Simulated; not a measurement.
**CaFe2P2: properties at the relaxed cell**

This session takes CaFe2P2 and sets out to relax it again with other functionals.

Method: DFT PBE, scalar-relativistic, plane waves, PAW.

2 further runs of the same task are left out: 2 set aside as unsound or not needed.

## Step 1: Starting point

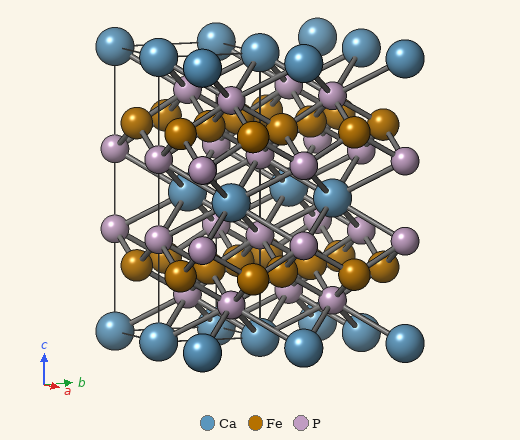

The starting structure, seen slightly off an axis (calcium blue, iron orange, phosphorus pink). 2×2×1 cells are drawn. Atoms on the faces are drawn again on the opposite ones. The cell drawn here is the conventional one.

As a file:

```
Ca Fe P
1.0
    -1.91292    1.91292    4.96262
     1.91292   -1.91292    4.96262
     1.91292    1.91292   -4.96262
Ca Fe P
1 2 2
Direct
  0.00000 0.00000 0.00000
  0.75000 0.25000 0.50000
  0.25000 0.75000 0.50000
  0.35931 0.35931 0.00000
  0.64069 0.64069 0.00000
```

It is the result of an earlier relaxation at this level (volume 14.53 Å³/atom; gap on the mesh: none (metal)).

## Step 2: The cell under PBEsol

File input.yaml:

```yaml
crystal:
  lattice:
    - [-1.9129246879, 1.9129246879, 4.962619872]
    - [1.9129246879, -1.9129246879, 4.962619872]
    - [1.9129246879, 1.9129246879, -4.962619872]
  atoms:
    - { symbol: Ca, position: [0.0, 0.0, 0.0] }
    - { symbol: Fe, position: [0.75, 0.25, 0.5] }
    - { symbol: Fe, position: [0.25, 0.75, 0.5] }
    - { symbol: P, position: [0.359305488, 0.359305488, 0.0] }
    - { symbol: P, position: [0.640694512, 0.640694512, 0.0] }
basis:
  ecutwfc: 420
kpoints:
  mp_grid: { grid: [14, 14, 14] }
hamiltonian:
  xc: pbesol
scf:
  occupations: { method: gaussian, width: 0.1 }
output:
  forces: true
  stress: true
  eigenvalues: true
relax:
  adjacent_minimum: "off"
  f_tol: 0.005
  max_steps: 50
  cell: { stress_tol: 0.05 }
```

What it wrote:

```text
Warning: RAYON_NUM_THREADS=1 ignored (pool sized by the plan → 1); use --threads N
basis.fft_grid_basis auto: the FFT boxes are laid along the combinations [[1, 0, 1], [0, 1, 1], [0, 0, 1]] of the cell's own vectors, 3.826, 3.826 and 5.652 Å long. The dense box has 27×27×40 points. Along the cell's own vectors, as sized, it would have 40×40×40, 2.19 times as many. Of the 16 symmetry operations that the crystal satisfies within crystal.symmetry.tolerance (time reversal apart; of a slab, those that keep its plane) the dense box along the cell's own vectors carries 16, and the one as laid loses 12 of those. basis.fft_grid_basis: typed keeps the cell's own vectors: state it where this run's energies or levels are differenced outside the engine with another run's, or held beside a run that keeps those vectors.
Engine: dft, x86_64-unknown-linux-gnu
Pseudopotentials: kind: paw
Pseudopotential: Ca, paw, valence charge 10, recommended cutoff 420 eV (normal), Ca.paw
Pseudopotential: Fe, paw, valence charge 16, recommended cutoff 420 eV (normal), Fe.paw
Pseudopotential: P, paw, valence charge 5, recommended cutoff 420 eV (normal), P.paw
Functional definition: PBEsol
  exchange = pbesol_x
  correlation = pbesol_c
Crystal: 5 atoms, lattice volume = 72.638 Å³
Basis set: ecut = 420 eV, 1421 PW (Γ), FFT grids on a1+a3, a2+a3, a3, exchange–correlation on 54×54×80 points (8 copies of the dense FFT grid, shifted against one another)
Bands: 32, of which v1, the nominal top of the filled ones, is band 26 counted from 1 (25 counted from 0)
Symmetry: 16 space group operations
Space group: I4/mmm (ITA 139), of the structure as read, at distance tolerance 4.2e-5 Å
k-points: 244 of 2744
Non-local potential: Ca, projectors of the file, l = 0: 3, l = 1: 2, l = 2: 2
Non-local potential: Fe, projectors of the file, l = 0: 3, l = 1: 2, l = 2: 3, l = 3: 1
Non-local potential: P, projectors of the file, l = 0: 2, l = 1: 2, l = 2: 2
PAW form: soft (Blöchl's): semilocal exchange-correlation on the pseudo side does not see the compensation charge
PAW frozen core: Ca, regenerated for the run's functional, and the local potential with it (the file was generated under x = pbe(κ = 0.804, μ = 0.2195149727645171), c = pbe(β = 0.06672455060314922))
PAW frozen core: Fe, regenerated for the run's functional, and the local potential with it (the file was generated under x = pbe(κ = 0.804, μ = 0.2195149727645171), c = pbe(β = 0.06672455060314922))
PAW frozen core: P, regenerated for the run's functional, and the local potential with it (the file was generated under x = pbe(κ = 0.804, μ = 0.2195149727645171), c = pbe(β = 0.06672455060314922))
PAW one-centre angular grid: Ca, 110 points (default); XC on 64 Gauss nodes
PAW one-centre angular grid: Fe, 590 points (default); XC on 64 Gauss nodes
PAW one-centre angular grid: P, 110 points (default); XC on 64 Gauss nodes
Initial density: superposition of atomic densities (neutral atoms: chi_scale 0, normalization atom), corrected by the library's trained network
Initial wavefunctions: pseudopotential atomic-orbital guess
Functional: x = pbesol(κ = 0.804, μ = 0.12345679012345678), c = pbesol(β = 0.046)
SCF iter   1: F=—  HF=-12176.295724 eV  |F-HF|=—  |Δ(HF+E_count)|=         —  Δρ=7.85e-3  dr2=2.89e-2  ethr=1.77e-3  ⟨swp⟩=7.5  Hψ=36587  notcnv=0
preconditioner: auto → Kerker (q_TF=auto, 2.580 Å⁻¹)  [metal: Δε(μ)=0.014 eV  Ē_g=9.314 eV  σ=0.100 eV  W_gap=0.08  n_scr=24 (ndim 8)  ℏωp=25.4 eV  f_vac=0.000  D(μ)=1.93/eV (n_scr^D=10)]
SCF iter   2: F=—  HF=-12176.289181 eV  |F-HF|=—  |Δ(HF+E_count)|=   6.54e-3  Δρ=3.48e-3  dr2=8.02e-3  ethr=5.56e-5  ⟨swp⟩=2.3  Hψ=12822  notcnv=0  defer=103
SCF iter   3: F=—  HF=-12176.287358 eV  |F-HF|=—  |Δ(HF+E_count)|=   1.82e-3  Δρ=1.04e-3  dr2=7.80e-4  ethr=1.54e-5  ⟨swp⟩=2.0  Hψ=10863  notcnv=0  defer=104
SCF iter   4: F=—  HF=-12176.287242 eV  |F-HF|=—  |Δ(HF+E_count)|=   1.16e-4  Δρ=3.78e-4  dr2=1.44e-4  ethr=1.50e-6  ⟨swp⟩=2.1  Hψ=9526  notcnv=0  defer=104
SCF iter   5: F=—  HF=-12176.287205 eV  |F-HF|=—  |Δ(HF+E_count)|=   3.65e-5  Δρ=9.77e-5  dr2=1.07e-5  ethr=2.78e-7  ⟨swp⟩=2.0  Hψ=10803  notcnv=0  defer=104
SCF iter   6: F=—  HF=-12176.287205 eV  |F-HF|=—  |Δ(HF+E_count)|=   2.30e-7  Δρ=4.45e-5  dr2=2.23e-6  ethr=2.05e-8  ⟨swp⟩=2.0  Hψ=10529  notcnv=0  defer=107
SCF iter   7: F=—  HF=-12176.287205 eV  |F-HF|=—  |Δ(HF+E_count)|=   2.94e-7  Δρ=1.74e-5  dr2=3.32e-7  ethr=4.30e-9  ⟨swp⟩=1.5  Hψ=7779  notcnv=0  defer=108
SCF iter   8: F=-12176.287205 eV  HF=-12176.287205 eV  |F-HF|=6.28e-9  |Δ(HF+E_count)|=   5.07e-8  Δρ=5.20e-6  dr2=1.46e-8  ethr=1.92e-10  ⟨swp⟩=9.0  Hψ=34223  notcnv=0
SCF 1 converged in 8 iterations: F = -12176.287205 eV  dr2 = 1.46e-8
relax step   1: F+E_penalty+E_count = -12176.28720454 eV  Δ(F+E_penalty+E_count) = +0.000e0 eV  max|allowed force component| = 2.326e-1 eV/Å  Δτ_max = 0.0000 Å  P = -5.388 GPa  Ω = 72.638 Å³  (8 SCF iters, dr2 threshold 1.00e-7 eV, accepted)
Crystal: 5 atoms, lattice volume = 69.751 Å³
Basis set: ecut = 420 eV, 1365 PW (Γ), FFT grids on a1+a3, a2+a3, a3, exchange–correlation on 54×54×80 points (8 copies of the dense FFT grid, shifted against one another)
Initial density: handed on by an earlier stage of this run
Initial wavefunctions: those handed on with the density
iter 1 solved again at ethr=6.65e-5 eV; its pass at ethr=3.10e-3 eV (dr2=3.46e-2 eV) is discarded
SCF iter   1: F=—  HF=-12176.345631 eV  |F-HF|=—  |Δ(HF+E_count)|=         —  Δρ=8.07e-3  dr2=3.68e-2  ethr=6.65e-5  ⟨swp⟩=1.0  Hψ=41042  notcnv=0
preconditioner: auto → Kerker (q_TF=auto, 2.598 Å⁻¹)  [metal: Δε(μ)=0.006 eV  Ē_g=9.455 eV  σ=0.100 eV  W_gap=0.03  n_scr=24 (ndim 8)  ℏωp=25.9 eV  f_vac=0.000  D(μ)=1.98/eV (n_scr^D=10)]
SCF iter   2: F=—  HF=-12176.340046 eV  |F-HF|=—  |Δ(HF+E_count)|=   5.58e-3  Δρ=2.37e-3  dr2=4.46e-3  ethr=6.65e-5  ⟨swp⟩=2.0  Hψ=9914  notcnv=0
SCF iter   3: F=—  HF=-12176.338800 eV  |F-HF|=—  |Δ(HF+E_count)|=   1.25e-3  Δρ=7.92e-4  dr2=8.31e-4  ethr=8.57e-6  ⟨swp⟩=2.1  Hψ=10202  notcnv=0
SCF iter   4: F=—  HF=-12176.338591 eV  |F-HF|=—  |Δ(HF+E_count)|=   2.09e-4  Δρ=4.21e-4  dr2=1.63e-4  ethr=1.60e-6  ⟨swp⟩=2.0  Hψ=11013  notcnv=0
SCF iter   5: F=—  HF=-12176.338569 eV  |F-HF|=—  |Δ(HF+E_count)|=   2.25e-5  Δρ=8.34e-5  dr2=4.67e-6  ethr=3.13e-7  ⟨swp⟩=2.0  Hψ=8856  notcnv=0
SCF iter   6: F=-12176.338568 eV  HF=-12176.338568 eV  |F-HF|=1.47e-7  |Δ(HF+E_count)|=   3.33e-7  Δρ=2.06e-5  dr2=3.40e-7  ethr=9.62e-10  ⟨swp⟩=7.1  Hψ=36196  notcnv=0
the search or the solves at the SCF's close seem to have found levels that the self-consistency loop had missed (the run counts 1). By its estimate they hold under 1e-12 electrons; where the run keeps them, the occupations were computed again with them
SCF 2 converged in 6 iterations: F = -12176.338568 eV  dr2 = 3.40e-7
relax step   2: F+E_penalty+E_count = -12176.33856803 eV  Δ(F+E_penalty+E_count) = -5.136e-2 eV  max|allowed force component| = 1.310e-1 eV/Å  Δτ_max = 0.0263 Å  P = -1.121 GPa  Ω = 69.751 Å³  energy of the carried Pulay correction = +1.012e-3 eV  (6 SCF iters, dr2 threshold 5.00e-7 eV, accepted)
Crystal: 5 atoms, lattice volume = 69.012 Å³
Basis set: ecut = 420 eV, 1341 PW (Γ), FFT grids on a1+a3, a2+a3, a3, exchange–correlation on 54×54×80 points (8 copies of the dense FFT grid, shifted against one another)
iter 1 solved again at ethr=4.00e-6 eV; its pass at ethr=3.10e-3 eV (dr2=2.08e-3 eV) is discarded
SCF iter   1: F=—  HF=-12176.342172 eV  |F-HF|=—  |Δ(HF+E_count)|=         —  Δρ=1.99e-3  dr2=1.99e-3  ethr=4.00e-6  ⟨swp⟩=1.8  Hψ=42495  notcnv=0
preconditioner: auto → Kerker (q_TF=auto, 2.603 Å⁻¹)  [metal: Δε(μ)=0.020 eV  Ē_g=9.487 eV  σ=0.100 eV  W_gap=0.11  n_scr=22 (ndim 8)  ℏωp=26.1 eV  f_vac=0.000  D(μ)=1.89/eV (n_scr^D=10)]
SCF iter   2: F=—  HF=-12176.341749 eV  |F-HF|=—  |Δ(HF+E_count)|=   4.23e-4  Δρ=7.29e-4  dr2=4.55e-4  ethr=3.82e-6  ⟨swp⟩=2.2  Hψ=9493  notcnv=0
SCF iter   3: F=—  HF=-12176.341605 eV  |F-HF|=—  |Δ(HF+E_count)|=   1.44e-4  Δρ=2.35e-4  dr2=7.90e-5  ethr=8.75e-7  ⟨swp⟩=2.3  Hψ=10550  notcnv=0
SCF iter   4: F=—  HF=-12176.341584 eV  |F-HF|=—  |Δ(HF+E_count)|=   2.13e-5  Δρ=1.21e-4  dr2=1.29e-5  ethr=1.52e-7  ⟨swp⟩=2.0  Hψ=10941  notcnv=0
SCF iter   5: F=—  HF=-12176.341582 eV  |F-HF|=—  |Δ(HF+E_count)|=   1.25e-6  Δρ=3.49e-5  dr2=6.00e-7  ethr=2.48e-8  ⟨swp⟩=2.0  Hψ=9248  notcnv=0
SCF iter   6: F=-12176.341582 eV  HF=-12176.341582 eV  |F-HF|=9.02e-8  |Δ(HF+E_count)|=   3.40e-8  Δρ=1.62e-5  dr2=1.49e-7  ethr=9.62e-10  ⟨swp⟩=5.3  Hψ=33678  notcnv=0
SCF 3 converged in 6 iterations: F = -12176.341582 eV  dr2 = 1.49e-7
relax step   3: F+E_penalty+E_count = -12176.34158234 eV  Δ(F+E_penalty+E_count) = -3.014e-3 eV  max|allowed force component| = 1.822e-2 eV/Å  Δτ_max = 0.0012 Å  P = +0.163 GPa  Ω = 69.012 Å³  energy of the carried Pulay correction = +1.278e-3 eV  (6 SCF iters, dr2 threshold 5.00e-7 eV, accepted)
Crystal: 5 atoms, lattice volume = 69.139 Å³
iter 1 solved again at ethr=1.41e-7 eV; its pass at ethr=3.10e-3 eV (dr2=7.32e-5 eV) is discarded
SCF iter   1: F=—  HF=-12176.341705 eV  |F-HF|=—  |Δ(HF+E_count)|=         —  Δρ=3.56e-4  dr2=6.53e-5  ethr=1.41e-7  ⟨swp⟩=3.1  Hψ=40947  notcnv=0
preconditioner: auto → Kerker (q_TF=auto, 2.602 Å⁻¹)  [metal: Δε(μ)=0.020 eV  Ē_g=9.475 eV  σ=0.100 eV  W_gap=0.11  n_scr=22 (ndim 8)  ℏωp=26.0 eV  f_vac=0.000  D(μ)=1.90/eV (n_scr^D=10)]
SCF iter   2: F=—  HF=-12176.341683 eV  |F-HF|=—  |Δ(HF+E_count)|=   2.18e-5  Δρ=1.43e-4  dr2=1.70e-5  ethr=1.26e-7  ⟨swp⟩=2.4  Hψ=9781  notcnv=0
SCF iter   3: F=—  HF=-12176.341678 eV  |F-HF|=—  |Δ(HF+E_count)|=   5.26e-6  Δρ=4.38e-5  dr2=2.34e-6  ethr=3.26e-8  ⟨swp⟩=2.2  Hψ=10401  notcnv=0
SCF iter   4: F=—  HF=-12176.341677 eV  |F-HF|=—  |Δ(HF+E_count)|=   7.27e-7  Δρ=2.12e-5  dr2=3.53e-7  ethr=4.51e-9  ⟨swp⟩=2.0  Hψ=11095  notcnv=0
iter 5 did not close the SCF: its close was put off for the readings that it lacked (scf_convergence_deferred on its scf_iter line)
SCF iter   5: F=-12176.341677 eV  HF=-12176.341677 eV  |F-HF|=5.90e-9  |Δ(HF+E_count)|=   3.44e-8  Δρ=6.17e-6  dr2=1.74e-8  ethr=6.79e-10  ⟨swp⟩=2.0  Hψ=9721  notcnv=0
SCF iter   6: F=-12176.341677 eV  HF=-12176.341677 eV  |F-HF|=2.45e-9  |Δ(HF+E_count)|=   1.20e-9  Δρ=2.67e-6  dr2=4.15e-9  ethr=3.34e-11  ⟨swp⟩=2.2  Hψ=25718  notcnv=0
SCF 4 converged in 6 iterations: F = -12176.341677 eV  dr2 = 4.15e-9
relax step   4: F+E_penalty+E_count = -12176.34167711 eV  Δ(F+E_penalty+E_count) = -9.477e-5 eV  max|allowed force component| = 4.780e-3 eV/Å  Δτ_max = 0.0006 Å  P = -0.023 GPa  Ω = 69.139 Å³  energy of the carried Pulay correction = +1.232e-3 eV  (6 SCF iters, dr2 threshold 2.81e-7 eV, accepted)
Initial wavefunctions: pseudopotential atomic-orbital guess (no wavefunctions were taken with the density)
iter 1 solved again at ethr=5.00e-6 eV; its pass at ethr=3.10e-3 eV (dr2=2.60e-3 eV) is discarded
SCF iter   1: F=—  HF=-12176.340765 eV  |F-HF|=—  |Δ(HF+E_count)|=         —  Δρ=6.90e-5  dr2=7.56e-7  ethr=5.00e-6  ⟨swp⟩=2.0  Hψ=48848  notcnv=0
eigensolver tolerance schedule: the retry pair's looser diagonalisation over-reported the residual by 3441.42 of it (diagonalisation noise at an unbounded share of the residual, at the tolerance the schedule requests for it); recorded, not acted on — ethr = c·dr2/N_el stays at c = 1.0e-1
preconditioner: auto → Kerker (q_TF=auto, 2.602 Å⁻¹)  [metal: Δε(μ)=0.019 eV  Ē_g=9.475 eV  σ=0.100 eV  W_gap=0.11  n_scr=22 (ndim 8)  ℏωp=26.0 eV  f_vac=0.000  D(μ)=1.90/eV (n_scr^D=10)]
SCF iter   2: F=—  HF=-12176.340765 eV  |F-HF|=—  |Δ(HF+E_count)|=   5.94e-8  Δρ=4.25e-5  dr2=4.30e-7  ethr=1.45e-9  ⟨swp⟩=3.0  Hψ=19022  notcnv=0
SCF iter   3: F=—  HF=-12176.340765 eV  |F-HF|=—  |Δ(HF+E_count)|=   3.60e-8  Δρ=5.83e-6  dr2=1.59e-8  ethr=8.27e-10  ⟨swp⟩=1.4  Hψ=9164  notcnv=0
SCF iter   4: F=—  HF=-12176.340765 eV  |F-HF|=—  |Δ(HF+E_count)|=   2.43e-9  Δρ=1.07e-6  dr2=8.00e-10  ethr=3.05e-11  ⟨swp⟩=2.0  Hψ=10370  notcnv=0
SCF iter   5: F=—  HF=-12176.340765 eV  |F-HF|=—  |Δ(HF+E_count)|=  9.00e-10  Δρ=7.56e-7  dr2=5.89e-10  ethr=1.54e-12  ⟨swp⟩=2.0  Hψ=14168  notcnv=0
SCF iter   6: F=-12176.340765 eV  HF=-12176.340765 eV  |F-HF|=3.46e-11  |Δ(HF+E_count)|=  5.09e-11  Δρ=1.99e-7  dr2=4.38e-11  ethr=1.00e-12  ⟨swp⟩=3.5  Hψ=31094  notcnv=0
SCF 5 converged in 6 iterations: F = -12176.340765 eV  dr2 = 4.38e-11
relax step   5: F+E_penalty+E_count = -12176.34076480 eV  Δ(F+E_penalty+E_count) = +9.123e-4 eV  max|allowed force component| = 4.095e-3 eV/Å  Δτ_max = 0.0000 Å  P = -0.040 GPa  Ω = 69.139 Å³  stress off target by 3.99e-2 GPa  SCF on the basis re-selected at this cell (its energy is not comparable with the rows above)  (6 SCF iters)
basis re-selected at this cell: Δ(F+E_penalty+E_count) = +9.123e-4 eV, ΔP = -0.017 GPa vs the last step (what re-selecting the basis moved, of the pressure what is left beyond the Pulay correction that the steps carried, after the strain that the cell walked since its last selection, with what the two solves' SCF thresholds leave and, on support functions, any second-order correction that the steps lacked; it is no measure of the basis error at this ecutwfc). This SCF's stress stands 3.99e-2 GPa from its target on what of the cell is left free (relax.cell.stress_tol is 5.00e-2 GPa) and its largest allowed force component is 4.09e-3 eV/Å (relax.f_tol is 5.00e-3 eV/Å): within both
SCF converged after 6 iterations
Free energy (F): -12176.340765 eV
Harris-Foulkes:  -12176.340765 eV  (|F-HF|=3.46e-11)
Internal energy: -12176.331252 eV  (E = F + TS)
E sigma→0 (E₀):  -12176.336008 eV
Entropy (-TS):   -0.009513 eV (-1.903 meV/atom)
Fermi energy:    14.007515 eV
--- Per-component energies (eV) ---
  E_band       = -570.967213
  E_kinetic    = 1148.033494
  E_local      = -6754.361203  (includes V_loc(G=0)·N_el)
  E_nonlocal   = 562.374799
  E_hartree    = 2875.965570
  E_xc         = -501.798940
  E_vxc        = -607.514523  (∫ρ·V_xc dr)
  E_paw        = -4612.320548  (= ΣΔE_a)
  E_vpaw       = -671.433047  (= ΣTr[D̂ρ^β])
  E_aug_tail   = 0.001754  (compensation charges beyond the density's cutoff)
  E_ewald      = -4894.795567
  E_core_change = 0.569390  (= ΣΔE_core)
  E_smearing   = -0.009513  (= −TS)
  E_closure    = -0.000000  (closes the sum)
  Σ components = -12176.340765   (vs F -12176.340765, Δ=0.00e0)
--- Forces (eV/Å), atoms counted from 1 ---
  atom   1  Ca     0.00000000     0.00000000     0.00000000
  atom   2  Fe    -0.00000000    -0.00000000     0.00000000
  atom   3  Fe    -0.00000000    -0.00000000     0.00000000
  atom   4  P      0.00000000    -0.00000000    -0.00409469
  atom   5  P      0.00000000     0.00000000     0.00409469
  max |Σ_I F_I| component: 3.12e-17 eV/Å
--- Stress (GPa, compression-positive) ---
       -0.039739      -0.000000       0.000000
       -0.000000      -0.039739       0.000000
        0.000000       0.000000      -0.039917
  P = ⅓ Tr σ = -0.0398 GPa (-0.398 kbar)
--- Band table (eV; the first three rows and the last of 244) ---
  k-point 0: bands = ["-72.4286", "-72.4032", "-38.8072", "-38.8072", "-38.6835", "-38.6835", "-38.5241", "-38.4951", "-25.9832", "-7.1517", "-7.1485", "-7.1485", "0.6551", "3.8344", "7.2991", "9.7613", "9.7613", "10.2089", "10.7064", "10.7064", "10.8737", "13.1378", "13.2100", "13.5954", "13.7577", "13.7577", "14.5931", "14.7255", "16.3129", "16.3129", "18.2307", "18.3999"]
  k-point 1: bands = ["-72.4280", "-72.4038", "-38.8081", "-38.8005", "-38.6905", "-38.6828", "-38.5234", "-38.4958", "-25.9823", "-7.1586", "-7.1548", "-7.1495", "0.7433", "3.8267", "7.3779", "9.5930", "9.7730", "10.2563", "10.5025", "10.7391", "10.9458", "13.0910", "13.2015", "13.5139", "13.6731", "13.6835", "14.5838", "14.6772", "15.9394", "16.6302", "18.3445", "18.7633"]
  k-point 2: bands = ["-72.4262", "-72.4056", "-38.8105", "-38.7817", "-38.7102", "-38.6811", "-38.5213", "-38.4978", "-25.9796", "-7.1848", "-7.1724", "-7.1436", "0.9922", "3.8094", "7.5758", "9.2274", "9.8048", "9.9811", "10.3992", "10.8063", "11.0993", "13.0051", "13.1325", "13.3231", "13.4853", "13.4913", "14.3250", "14.8137", "15.4056", "17.3530", "18.4654", "18.4959"]
  k-point 243: bands = ["-72.4286", "-72.4032", "-38.8072", "-38.8072", "-38.6835", "-38.6835", "-38.5243", "-38.4951", "-25.9824", "-7.1823", "-7.1478", "-7.1478", "1.7528", "2.1015", "8.0059", "9.9089", "9.9089", "10.3855", "10.3855", "10.6418", "10.9068", "12.2728", "13.6482", "13.9693", "13.9693", "14.2305", "14.5930", "15.9964", "16.0998", "17.5897", "17.5897", "18.1452"]
--- Relaxed structure (4 steps of the walk, 4 accepted, 1 SCFs on fresh bases) ---
  F+E_penalty+E_count = -12176.34076480 eV   max|allowed force component| = 4.095e-3 eV/Å   (the final SCF, on the basis selected at the relaxed cell)
  cell:  # Å, volume = 69.1386 Å³
    - [-1.893428576234705, 1.893428576234705, 4.821286586798677]
    - [1.893428576234705, -1.893428576234705, 4.821286586798677]
    - [1.893428576234705, 1.893428576234705, -4.821286586798677]
  atoms:
    - { symbol: Ca, position: [3.451885247533013e-19, 3.451885247533013e-19, 2.107984619868931e-35] }
    - { symbol: Fe, position: [0.7499999999999999, 0.25, 0.5] }
    - { symbol: Fe, position: [0.25, 0.7499999999999999, 0.5] }
    - { symbol: P, position: [0.3620165513987557, 0.3620165513987557, -1.1204623809909653e-35] }
    - { symbol: P, position: [0.6379834486012445, 0.6379834486012445, -1.145732413038969e-35] }
```

Run time: 75 s. Hardware: 1 thread of an x86-64 CPU, shared host; peak memory 0.82 GiB.

Relaxation path:

```csv
step,energy from step 1 (eV/cell),largest force component (eV/Å),pressure (GPa),volume (Å³)
1,0.0000,0.2326,-5.39,72.64
2,-0.0514,0.1310,-1.12,69.75
3,-0.0544,0.0182,0.16,69.01
4,-0.0545,0.0048,-0.02,69.14
5,-0.0536,0.0041,-0.04,69.14
```

Step 1 is the start. Step 5 repeats the geometry before it on a plane-wave basis chosen anew for that cell, so its energy need not be comparable with the rows above.

Lengths and angles in the start's conventional setting:

|  | before | after | change |
| --- | --- | --- | --- |
| a (Å) | 3.826 | 3.787 | -1.0 % |
| b (Å) | 3.826 | 3.787 | -1.0 % |
| c (Å) | 9.925 | 9.643 | -2.8 % |
| volume (Å³/atom) | 14.53 | 13.83 | -4.8 % |
| shortest distance (Å) | 2.199 | 2.180 | -0.9 % |
| space group (0.01 Å) | I4/mmm | I4/mmm | same |

Forces and stress were held to the start's 16 operations: a distortion of lower symmetry was not tested.

[end of part 1 of 2]
